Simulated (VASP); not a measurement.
# How the atoms sit in LaCu₂

LaCu₂ in the hexagonal space group P6/mmm; a = 4.226 Å and c = 3.639 Å. The picture shows the structure after relaxing cell and atoms with PBEsol with D3(BJ) dispersion in VASP.

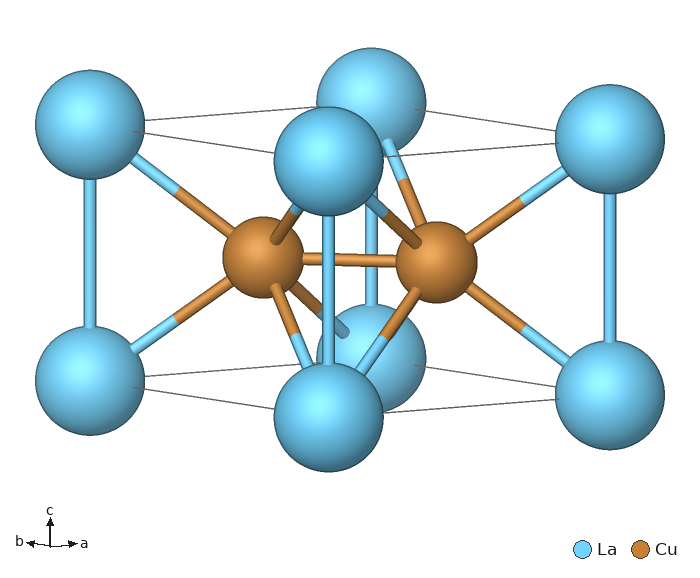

Around each La lie twelve Cu and two La, twelve at 3.04 Å and two at 3.64 Å. Around each Cu lie six La and three Cu, at the corners of a distorted tricapped trigonal prism, three at 2.44 Å and six at 3.04 Å.

With 1 formula unit in a cell of 56.3 Å³ the density is 7.85 g/cm³. The relaxed cell's volume is 9.9 % smaller than the measured one.

Run time: 2.6 min on 2 MPI ranks of Intel Xeon Platinum 8488C (Sapphire Rapids), shared host (VASP, cell relaxation, PBEsol+D3(BJ), LaCu2, 3 atoms, k-mesh 6×6×6, cutoff 520 eV).
